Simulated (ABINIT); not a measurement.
# Quasiparticle gap of PtSeS (P3m1) in ABINIT, part 2 of 3

How does a plane-wave GW calculation on PtSeS (P3m1) run from the first input to the gap?

ABINIT 10.8.3; PBEsol and many-body steps on it, plane waves. Known limits of the many-body steps: not at the basis limit; screening head approximate; d states lean on the start; coarse k mesh.

So far. Step 2 (Ground state): The gap is indirect, with the least direct gap 0.76 eV higher.

## 3. Bands along the symmetry lines

Level of this step: DFT, PBEsol with spin-orbit coupling, plane waves, norm-conserving pseudopotentials (ABINIT).

The cheap functional maps the bands first; the places of the edges decide which points the dearer methods must see.

run.abi

```
acell 3*1.0 Angstrom
rprim 
  3.682483399834 -0.000000000008 0.000000000000
  -1.841241699910 3.189124173275 0.000000000000
  0.000000000000 0.000000000000 5.426380000000
ntypat 3
znucl 78 34 16
natom 3
typat 1 2 3
xred 
  0.333333333333 0.666666666667 0.008069000000
  -0.000000000000 0.000000000000 0.761670000000
  0.666666666667 0.333333333333 0.230261000000
pp_dirpath "pseudos"
pseudos "Pt.upf, Se.upf, S.upf"
ecut 48
nspinor 2
iscf -2
irdden 1
kptopt 0
nkpt 39
kpt 
  0.00000000 0.00000000 0.00000000
  0.12500000 0.00000000 0.00000000
  0.25000000 0.00000000 0.00000000
  0.37500000 0.00000000 0.00000000
  0.50000000 0.00000000 0.00000000
  0.45833333 0.08333333 0.00000000
  0.41666666 0.16666666 0.00000000
  0.37500000 0.25000000 0.00000000
  0.33333333 0.33333333 0.00000000
  0.25000000 0.25000000 0.00000000
  0.16666666 0.16666666 0.00000000
  0.08333333 0.08333333 0.00000000
  0.00000000 0.00000000 0.00000000
  0.00000000 0.00000000 0.12500000
  0.00000000 0.00000000 0.25000000
  0.00000000 0.00000000 0.37500000
  0.00000000 0.00000000 0.50000000
  0.12500000 0.00000000 0.50000000
  0.25000000 0.00000000 0.50000000
  0.37500000 0.00000000 0.50000000
  0.50000000 0.00000000 0.50000000
  0.45833333 0.08333333 0.50000000
  0.41666666 0.16666666 0.50000000
  0.37500000 0.25000000 0.50000000
  0.33333333 0.33333333 0.50000000
  0.25000000 0.25000000 0.50000000
  0.16666666 0.16666666 0.50000000
  0.08333333 0.08333333 0.50000000
  0.00000000 0.00000000 0.50000000
  0.50000000 0.00000000 0.50000000
  0.50000000 0.00000000 0.37500000
  0.50000000 0.00000000 0.25000000
  0.50000000 0.00000000 0.12500000
  0.50000000 0.00000000 0.00000000
  0.33333333 0.33333333 0.50000000
  0.33333333 0.33333333 0.37500000
  0.33333333 0.33333333 0.25000000
  0.33333333 0.33333333 0.12500000
  0.33333333 0.33333333 0.00000000
istwfk *1
nband 64
nbdbuf 6
tolwfr 1e-08
nstep 40
prtwf 0
prtvol 0
indata_prefix "in"
outdata_prefix "out"
tmpdata_prefix "tmp"
```

Launch:

```
$ OMP_NUM_THREADS=1 mpirun -n 8 abinit run.abi > log
```

Numbers of over 12 decimals in the logs are rounded to 6 here.

The log of the run:

```text
.Version 10.8.3 of ABINIT. v10.8.2 released Aug 2026.

 Symmetries : space group P3 m 1 (#156); Bravais hP (primitive hexag.)
[... echo of the input left out ...]
== DATASET  1 ==================================================================
-   mpi_nproc: 8, omp_nthreads: 1 (-1 if OMP is not activated)

--- !DatasetInfo
iteration_state: {dtset: 1, }
dimensions: {natom: 3, nkpt: 39, mband: 64, nsppol: 1, nspinor: 2, nspden: 1, mpw: 6860, }
cutoff_energies: {ecut:  48.0, pawecutdg:  -1.0, }
electrons: {nelect:   4.80000000E+01, charge:   0.00000000E+00, occopt:   1.00000000E+00, tsmear:   1.00000000E-02, }

 Real(R)+Recip(G) space primitive vectors, cartesian coordinates (Bohr,Bohr^-1):
 R(1)=  6.9588851  0.0000000  0.0000000  G(1)=  0.1437012  0.0829659  0.0000000
 R(2)= -3.4794425  6.0265713  0.0000000  G(2)=  0.0000000  0.1659318  0.0000000
 R(3)=  0.0000000  0.0000000 10.2543721  G(3)=  0.0000000  0.0000000  0.0975194
 Unit cell volume ucvol=  4.3005008E+02 bohr^3
 Angles (23,13,12)=  9.00000000E+01  9.00000000E+01  1.20000000E+02 degrees

 getcut: wavevector=  0.0000  0.0000  0.0000  ngfft=  45  45  64
         ecut(hartree)=     48.000   => boxcut(ratio)=   2.00118

--- Pseudopotential description ------------------------------------------------
- Pt Generated using ONCVPSP code by D. R. Hamann
- 78.00000  18.00000  180509                  znucl, zion, pspdat
12 -116133 3 -1 1358                          pspcod,pspxc,lmax,lloc,mmax
     nproj     2     4     4     4
     spin-orbit psp
        nprojso     4     4     4
  pspatm : epsatm=   26.53501646
         --- l  ekb(1:nproj) -->
             0    1.729955   18.038422
             1    8.292237    1.394318    0.031363    0.000034
             2    2.367289    0.347480    0.006677    0.000051
             3    3.528541    0.380277    0.003389    0.000341
  spin-orbit 1   -1.973037    1.289610    0.048667   -0.000403
  spin-orbit 2    0.140265   -0.093679    0.026381   -0.000361
  spin-orbit 3    0.109762   -0.040165   -0.008358    0.004674
 pspatm: atomic psp has been read  and splines computed

- Se Generated using ONCVPSP code by D. R. Hamann
- 34.00000  24.00000  180509                  znucl, zion, pspdat
12 -116133 2 -1 1214                          pspcod,pspxc,lmax,lloc,mmax
     nproj     2     2     2     0
     spin-orbit psp
        nprojso     4     3     0
  pspatm : epsatm=   25.28813453
         --- l  ekb(1:nproj) -->
             0   -2.742188    3.621090
             1   -7.101808   -2.410637
[...]
spin-orbit 1    0.230117    0.110192   -0.000737   -0.000089
  spin-orbit 2    0.019988    0.015227   -0.000068
 pspatm: atomic psp has been read  and splines computed

- S Generated using ONCVPSP code by D. R. Hamann
- 16.00000   6.00000  180509                  znucl, zion, pspdat
12 -116133 2 -1 1146                          pspcod,pspxc,lmax,lloc,mmax
[...]
6.2675E-01  6.2687E-01  6.4854E-01  6.4969E-01
 Non-SCF case, kpt    3 (  0.25000  0.00000  0.00000), residuals and eigenvalues=
[...]
Non-SCF case, kpt   38 (  0.33333  0.33333  0.12500), residuals and eigenvalues=
[...]
Non-SCF case, kpt   39 (  0.33333  0.33333  0.00000), residuals and eigenvalues=
[...]
2.7127E-01  2.7494E-01  2.8173E-01  2.8746E-01  4.2851E-01  4.2954E-01
  5.4351E-01  5.4434E-01  5.7928E-01  5.8383E-01  5.9116E-01  5.9927E-01
[...]
--- !ResultsGS
iteration_state: {dtset: 1, }
comment   : Summary of ground state results
lattice_vectors:
- [  6.9588851,  -0.0000000,   0.0000000, ]
- [ -3.4794425,   6.0265713,   0.0000000, ]
- [  0.0000000,   0.0000000,  10.2543721, ]
lattice_lengths: [   6.95889,    6.95889,   10.25437, ]
lattice_angles: [ 90.000,  90.000, 120.000, ] # degrees, (23, 13, 12)
lattice_volume:   4.3005008E+02
convergence: {deltae:  0.000E+00, res2:  0.000E+00, residm:  1.000E-08, diffor:  0.000E+00, }
etotal    :  -4.79884501E+02
entropy   :   0.00000000E+00
fermie    :   2.56891548E-01
cartesian_stress_tensor: null
pressure_GPa: null
xred      :
- [  3.3333E-01,   6.6667E-01,   8.0690E-03, Pt]
- [ -3.3336E-13,   3.3325E-13,   7.6167E-01, Se]
- [  6.6667E-01,   3.3333E-01,   2.3026E-01,  S]
cartesian_forces: null
force_length_stats: {min: null, max: null, mean: null, }

 Integrated electronic density in atomic spheres:
 ------------------------------------------------
 Atom  Sphere_radius  Integrated_density
[...]
================================================================================

 ----iterations are completed or convergence reached----

 Mean square residual over all n,k,spin=   48.885E-10; max=  99.997E-10
 reduced coordinates (array xred) for    3 atoms
[...]
-0.000000000000      0.000000000000      0.761670000000
       0.666666666666      0.333333333334      0.230261000000

 cartesian coordinates (angstrom) at end:
[...]
2     -1.84e-12     1.06e-12     4.133111
    3      1.841242     1.063041     1.249484
 length scales=  1.889726125908  1.889726125908  1.889726125908 bohr
              =  1.000000000000  1.000000000000  1.000000000000 angstroms
 prteigrs : about to open file out_EIG
 Eigenvalues (hartree) for nkpt=  39  k points:
 kpt#   1, nband= 64, wtk=  1.00000, kpt=  0.0000  0.0000  0.0000 (reduced coord)
[...]
kpt#   2, nband= 64, wtk=  1.00000, kpt=  0.1250  0.0000  0.0000 (reduced coord)
[...]
kpt#   3, nband= 64, wtk=  1.00000, kpt=  0.2500  0.0000  0.0000 (reduced coord)
[...]
kpt#  38, nband= 64, wtk=  1.00000, kpt=  0.3333  0.3333  0.1250 (reduced coord)
[...]
kpt#  39, nband= 64, wtk=  1.00000, kpt=  0.3333  0.3333  0.0000 (reduced coord)
[...]
0.27127    0.27494    0.28173    0.28746    0.42851    0.42954    0.54351    0.54434
   0.57928    0.58383    0.59116    0.59927    0.61684    0.62460    0.64115    0.64287

== END DATASET(S) ==============================================================
================================================================================

 -outvars: echo values of variables after computation  --------
            nband          64
             nkpt          39
          spgroup         156
 [... the other variables as echoed above ...]

 Calculation completed.
```

It took 4.7 min on 8 MPI ranks of Arm Neoverse N1, shared host; peak memory 1.2 GiB; 38 min of CPU time.

This step gave:

| Item | Value |
| --- | --- |
| gap | 0.3913 eV |
| k of the valence top | 0, 0, 0 |
| k of the conduction bottom | 0.3333, 0.3333, 0 |
| least direct gap | 1.254 eV |

The gap is 0.391 eV, as in the run before at this level.

Electronic bands along the path, in eV, zero at the top of the highest filled band:

```csv
point,band 45,band 46,band 47,band 48,band 49,band 50,band 51,band 52
Γ,-0.72,-0.72,0.00,0.00,1.92,1.92,2.07,2.07
M,-2.67,-2.67,-2.23,-2.23,1.28,1.28,2.28,2.28
K,-1.65,-1.48,-1.47,-1.19,0.39,0.49,0.68,0.83
Γ,-0.72,-0.72,0.00,0.00,1.92,1.92,2.07,2.07
A,-1.22,-1.22,-0.92,-0.92,2.31,2.31,2.46,2.46
L,-2.36,-2.36,-1.41,-1.41,1.60,1.60,1.86,1.86
H,-2.01,-1.86,-1.81,-1.61,1.52,1.59,2.03,2.07
A,-1.22,-1.22,-0.92,-0.92,2.31,2.31,2.46,2.46
jump to L,-2.36,-2.36,-1.41,-1.41,1.60,1.60,1.86,1.86
M,-2.67,-2.67,-2.23,-2.23,1.28,1.28,2.28,2.28
jump to H,-2.01,-1.86,-1.81,-1.61,1.52,1.59,2.03,2.07
K,-1.65,-1.48,-1.47,-1.19,0.39,0.49,0.68,0.83
```

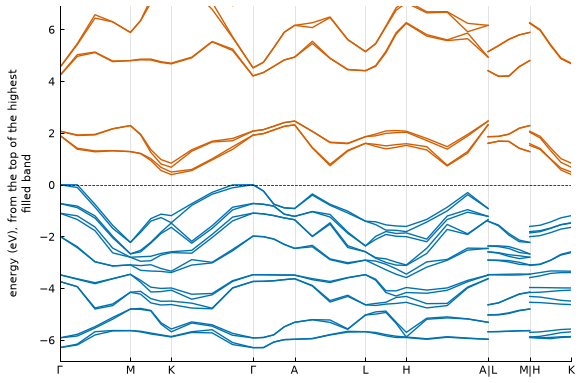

Electronic bands along the path; lines of filled and empty bands in two colours.

## 4. Empty states on the mesh, 3×3×2 mesh, 120 bands

The sums over transitions need many empty states on a uniform mesh; this step solves for them.

run.abi

```
acell 3*1.0 Angstrom
rprim 
  3.682483399834 -0.000000000008 0.000000000000
  -1.841241699910 3.189124173275 0.000000000000
  0.000000000000 0.000000000000 5.426380000000
ntypat 3
znucl 78 34 16
natom 3
typat 1 2 3
xred 
  0.333333333333 0.666666666667 0.008069000000
  -0.000000000000 0.000000000000 0.761670000000
  0.666666666667 0.333333333333 0.230261000000
pp_dirpath "pseudos"
pseudos "Pt.upf, Se.upf, S.upf"
ecut 48
nspinor 2
ngkpt 3 3 2
nshiftk 1
shiftk 0 0 0
kptopt 1
chksymbreak 0
iscf -2
irdden 1
istwfk *1
nband 120
nbdbuf 10
tolwfr 1e-09
nstep 60
prtvol 0
indata_prefix "in"
outdata_prefix "out"
tmpdata_prefix "tmp"
```

Launch:

```
$ OMP_NUM_THREADS=1 mpirun -n 6 abinit run.abi > log
```

The log of the run:

```text
.Version 10.8.3 of ABINIT. v10.8.2 released Aug 2026.

 Symmetries : space group P3 m 1 (#156); Bravais hP (primitive hexag.)
[... echo of the input left out ...]
== DATASET  1 ==================================================================
-   mpi_nproc: 6, omp_nthreads: 1 (-1 if OMP is not activated)

--- !DatasetInfo
iteration_state: {dtset: 1, }
dimensions: {natom: 3, nkpt: 6, mband: 120, nsppol: 1, nspinor: 2, nspden: 1, mpw: 6848, }
cutoff_energies: {ecut:  48.0, pawecutdg:  -1.0, }
electrons: {nelect:   4.80000000E+01, charge:   0.00000000E+00, occopt:   1.00000000E+00, tsmear:   1.00000000E-02, }

 Real(R)+Recip(G) space primitive vectors, cartesian coordinates (Bohr,Bohr^-1):
 R(1)=  6.9588851  0.0000000  0.0000000  G(1)=  0.1437012  0.0829659  0.0000000
 R(2)= -3.4794425  6.0265713  0.0000000  G(2)=  0.0000000  0.1659318  0.0000000
 R(3)=  0.0000000  0.0000000 10.2543721  G(3)=  0.0000000  0.0000000  0.0975194
 Unit cell volume ucvol=  4.3005008E+02 bohr^3
 Angles (23,13,12)=  9.00000000E+01  9.00000000E+01  1.20000000E+02 degrees

 getcut: wavevector=  0.0000  0.0000  0.0000  ngfft=  45  45  64
         ecut(hartree)=     48.000   => boxcut(ratio)=   2.00118

--- Pseudopotential description ------------------------------------------------
- Pt Generated using ONCVPSP code by D. R. Hamann
- 78.00000  18.00000  180509                  znucl, zion, pspdat
12 -116133 3 -1 1358                          pspcod,pspxc,lmax,lloc,mmax
     nproj     2     4     4     4
     spin-orbit psp
        nprojso     4     4     4
  pspatm : epsatm=   26.53501646
         --- l  ekb(1:nproj) -->
             0    1.729955   18.038422
             1    8.292237    1.394318    0.031363    0.000034
             2    2.367289    0.347480    0.006677    0.000051
             3    3.528541    0.380277    0.003389    0.000341
  spin-orbit 1   -1.973037    1.289610    0.048667   -0.000403
  spin-orbit 2    0.140265   -0.093679    0.026381   -0.000361
  spin-orbit 3    0.109762   -0.040165   -0.008358    0.004674
 pspatm: atomic psp has been read  and splines computed

- Se Generated using ONCVPSP code by D. R. Hamann
- 34.00000  24.00000  180509                  znucl, zion, pspdat
12 -116133 2 -1 1214                          pspcod,pspxc,lmax,lloc,mmax
     nproj     2     2     2     0
     spin-orbit psp
        nprojso     4     3     0
  pspatm : epsatm=   25.28813453
         --- l  ekb(1:nproj) -->
             0   -2.742188    3.621090
             1   -7.101808   -2.410637
[...]
spin-orbit 1    0.230117    0.110192   -0.000737   -0.000089
  spin-orbit 2    0.019988    0.015227   -0.000068
 pspatm: atomic psp has been read  and splines computed

- S Generated using ONCVPSP code by D. R. Hamann
- 16.00000   6.00000  180509                  znucl, zion, pspdat
12 -116133 2 -1 1146                          pspcod,pspxc,lmax,lloc,mmax
[...]
================================================================================
 prteigrs : about to open file out_EIG
 Non-SCF case, kpt    1 (  0.00000  0.00000  0.00000), residuals and eigenvalues=
  3.15E-10  8.82E-10  2.07E-10  5.19E-10  2.61E-10  4.91E-10  4.95E-10  6.64E-10
  6.47E-10  9.94E-10  3.92E-10  8.17E-10  2.68E-10  8.59E-10  4.12E-10  8.57E-10
  3.42E-10  7.13E-10  3.31E-10  7.30E-10  2.95E-10  4.63E-10  4.71E-10  7.67E-10
[...]
-7.3893E+00 -7.3893E+00 -5.3188E+00 -5.3188E+00 -5.1034E+00 -5.1034E+00
 -5.1024E+00 -5.1024E+00 -3.3858E+00 -3.3858E+00 -2.1100E+00 -2.1100E+00
 -1.5587E+00 -1.5587E+00 -1.5566E+00 -1.5566E+00 -1.5331E+00 -1.5331E+00
[...]
1.3539E+00  1.3539E+00  1.3828E+00  1.3828E+00  1.3992E+00  1.3992E+00
  1.4128E+00  1.4128E+00  1.4918E+00  1.4926E+00  1.4950E+00  1.5036E+00
 prteigrs : prtvol=0 or 1, do not print more k-points.

--- !ResultsGS
iteration_state: {dtset: 1, }
comment   : Summary of ground state results
lattice_vectors:
- [  6.9588851,  -0.0000000,   0.0000000, ]
- [ -3.4794425,   6.0265713,   0.0000000, ]
- [  0.0000000,   0.0000000,  10.2543721, ]
lattice_lengths: [   6.95889,    6.95889,   10.25437, ]
lattice_angles: [ 90.000,  90.000, 120.000, ] # degrees, (23, 13, 12)
lattice_volume:   4.3005008E+02
convergence: {deltae:  0.000E+00, res2:  0.000E+00, residm:  9.974E-10, diffor:  0.000E+00, }
etotal    :  -4.79884501E+02
entropy   :   0.00000000E+00
fermie    :   2.56891548E-01
cartesian_stress_tensor: null
pressure_GPa: null
xred      :
- [  3.3333E-01,   6.6667E-01,   8.0690E-03, Pt]
- [ -3.3336E-13,   3.3325E-13,   7.6167E-01, Se]
- [  6.6667E-01,   3.3333E-01,   2.3026E-01,  S]
cartesian_forces: null
force_length_stats: {min: null, max: null, mean: null, }

 Integrated electronic density in atomic spheres:
 ------------------------------------------------
 Atom  Sphere_radius  Integrated_density
[...]
================================================================================

 ----iterations are completed or convergence reached----

 Mean square residual over all n,k,spin=   54.609E-11; max=  99.735E-11
 reduced coordinates (array xred) for    3 atoms
[...]
-0.000000000000      0.000000000000      0.761670000000
       0.666666666666      0.333333333334      0.230261000000

 cartesian coordinates (angstrom) at end:
    1      2.83e-12     2.126083     0.043785
    2     -1.84e-12     1.06e-12     4.133111
    3      1.841242     1.063041     1.249484
 length scales=  1.889726125908  1.889726125908  1.889726125908 bohr
              =  1.000000000000  1.000000000000  1.000000000000 angstroms
 prteigrs : about to open file out_EIG
 Eigenvalues (hartree) for nkpt=   6  k points:
 kpt#   1, nband=120, wtk=  0.05556, kpt=  0.0000  0.0000  0.0000 (reduced coord)
[...]
1.32622    1.32622    1.35339    1.35339    1.35388    1.35388    1.38276    1.38276
   1.39916    1.39916    1.41281    1.41281    1.49184    1.49264    1.49504    1.50358
 prteigrs : prtvol=0 or 1, do not print more k-points.

== END DATASET(S) ==============================================================
================================================================================

 -outvars: echo values of variables after computation  --------
            nband         120
             nkpt           6
          spgroup         156
 [... the other variables as echoed above ...]

 Calculation completed.
```

It took 2.9 min on 6 MPI ranks; peak memory 0.73 GiB.

Numbers from this step:

- gap: 0.3913 eV
- k of the valence top: 0, 0, 0
- k of the conduction bottom: 0.3333, 0.3333, 0
- least direct gap: 1.586 eV
- k points computed: 6
- lowest point of the top converged band, above the valence top: 28.51 eV

On this mesh the gap is 0.391 eV.

## 5. Screening, 3×3×2 mesh, 110 bands, screening to 98 eV

The RPA dielectric matrix is built and inverted for each q.

This step: RPA screening on PBEsol with spin-orbit coupling, plane waves, norm-conserving pseudopotentials.

run.abi: that of step 4 with these lines changed.

```diff
@@ -22,10 +22,11 @@
 chksymbreak 0
-iscf -2
-irdden 1
 istwfk *1
-nband 120
-nbdbuf 10
-tolwfr 1e-09
-nstep 60
-prtvol 0
+occopt 1
+irdwfk 1
+optdriver 3
+nband 110
+ecuteps 3.6
+inclvkb 0
+awtr 1
+symchi 1
 indata_prefix "in"
```

Launch:

```
$ OMP_NUM_THREADS=1 mpirun -n 8 abinit run.abi > log
```

The log of the run:

```text
.Version 10.8.3 of ABINIT. v10.8.2 released Aug 2026.

 Symmetries : space group P3 m 1 (#156); Bravais hP (primitive hexag.)
[... echo of the input left out ...]
== DATASET  1 ==================================================================
-   mpi_nproc: 8, omp_nthreads: 1 (-1 if OMP is not activated)

--- !DatasetInfo
iteration_state: {dtset: 1, }
dimensions: {natom: 3, nkpt: 6, mband: 110, nsppol: 1, nspinor: 2, nspden: 1, mpw: 6848, }
cutoff_energies: {ecut:  48.0, pawecutdg:  -1.0, }
electrons: {nelect:   4.80000000E+01, charge:   0.00000000E+00, occopt:   1.00000000E+00, tsmear:   1.00000000E-02, }

 SCREENING: Calculation of the susceptibility and dielectric matrices

 Based on a program developped by R.W. Godby, V. Olevano, G. Onida, and L. Reining.
 Incorporated in ABINIT by V. Olevano, G.-M. Rignanese, and M. Torrent.
.Using double precision arithmetic ; gwpc =  8

[... cell and pseudopotentials left out ...]
--------------------------------------------------------------------------------

 ==== K-mesh for the wavefunctions ====
 Number of points in the irreducible wedge :     6
[... list of points left out ...]
 Together with  6 symmetry operations and time-reversal symmetry
 yields    18 points in the full Brillouin Zone.

 ==== Q-mesh for the screening function ====
 Number of points in the irreducible wedge :     6
[... list of points left out ...]
 Together with  6 symmetry operations and time-reversal symmetry
 yields    18 points in the full Brillouin Zone.

 setmesh: FFT mesh size selected  =    24x   24x   45
          total number of points  =        25920

 vcoul_init : cutoff-mode = AUXILIARY_FUNCTION
 q-points for optical limit:   1
     1)      0.000010    0.000020    0.000030

- screening: taking advantage of time-reversal symmetry
- Maximum band index for partially occupied states nbvw = 48
- Remaining bands to be divided among processors   nbcw = 62
- Number of bands treated by each node ~7

 Number of electrons calculated from density =   48.0000; Expected =   48.0000
 average of density, n =  0.111615
 r_s =    1.2884
 omega_plasma =   32.2268 [eV]

 calculating chi0 at frequencies [eV] :
  1    0.000000E+00    0.000000E+00
  2    0.000000E+00    3.222676E+01

--------------------------------------------------------------------------------
  q-point number  1        q = ( 0.000000, 0.000000, 0.000000) [r.l.u.]
--------------------------------------------------------------------------------
[... chi0 elements left out ...]
 For q-point:  0.000010 0.000020 0.000030
  dielectric constant =  13.4376
  dielectric constant without local fields =  16.3493

  Average fulfillment of the sum rule on Im[epsilon] for q-point    1 :     28.86  [%]
[... wings left out ...]
  q-point number  2        q = ( 0.333333, 0.000000, 0.000000) [r.l.u.]
--------------------------------------------------------------------------------
[... chi0 elements left out ...]
  Average fulfillment of the sum rule on Im[epsilon] for q-point    2 :     36.45  [%]

 [... 4 further q-points ...]
```

Wall time 65 s (8 MPI ranks); peak memory 3.2 GiB.

Numbers from this step:

```yaml
eps_infinity_with_local_fields_on_this_mesh_along_the_program_s_q_direction: 13.44
the_same_without_local_fields: 16.35
plasma_frequency: 32.23 eV
plane_waves_in_the_screening_matrix: 135
```

Local fields lower ε∞ by 18 %. On a Γ-centred mesh this coarse the value itself is usually too large, while a short band sum pulls it down.

[end of part 2 of 3]

[Paths, hosts, dates, memory and timing lines, banners, echoed tables and standing remarks are left out of the program output.]

[Logs are printed without paths, hosts, clocks, repeated set-up lines and the standing remarks that a program may print on its own settings, such as how far it seeks lower states.]

[Runs of the session that timed out or met a known fault of the program may be left out.]

[Hosts, paths, dates, database ids (printed as entryN), source tags and the programs' standing remarks are cut or masked in the printed files.]

[G0W0 gaps are taken among the corrected bands and points alone; a level outside them can change the order at an edge.]

[Where the unnamed code stands beside ABINIT at settings called matched, ABINIT's density can come from a denser mesh and the files from another edition; pairs whose starting gaps differed by over 0.03 eV were left out, so agreement reads better than it is.]
